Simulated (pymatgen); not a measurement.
# BaPb₃: powder lines of still and of vibrating atoms

BaPb₃ (space group Pm3̄m, No. 221), a = 5.124 Å (computed by DFT). The lines were computed for Cu Kα radiation (1.5418 Å) by kinematic theory, once with the atoms at rest and then with B factors that average 0.88 Å², 1.76 Å² and 3.52 Å². Each pattern is scaled to its strongest line; the right panel compares each line with its height for atoms at rest, relative to the line at the lowest angle.

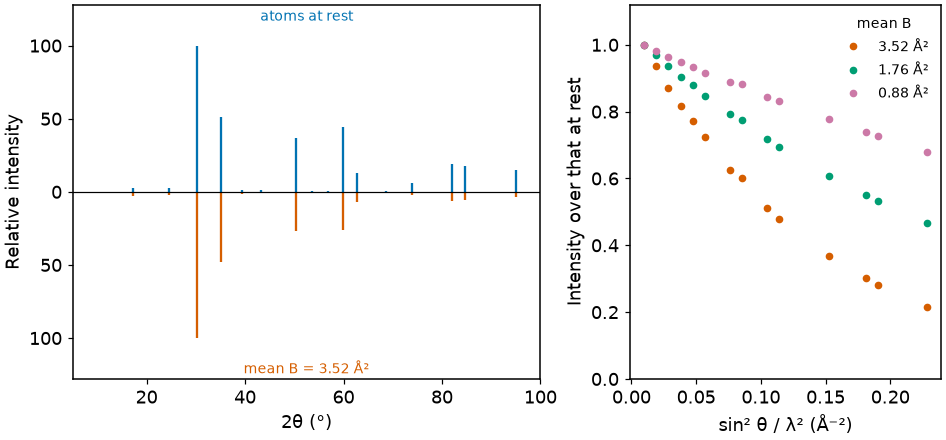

Thermal motion leaves every line where it is and weakens it by exp(−2B sin² θ/λ²), the more the higher the angle. (422) at 94.97°, the line at the highest angle that all runs share, keeps 22 % of its intensity when B averages 3.52 Å², measured against (100) at 17.31°. The formula with that mean B gives 21 %. Whether BaPb₃ takes this structure at room conditions isn't tested here.

What the underlying runs cost (pymatgen, X-ray powder pattern, BaPb3): 4 runs, 1.4 to 1.5 s each, on 1 thread of Arm Neoverse V1, shared host.
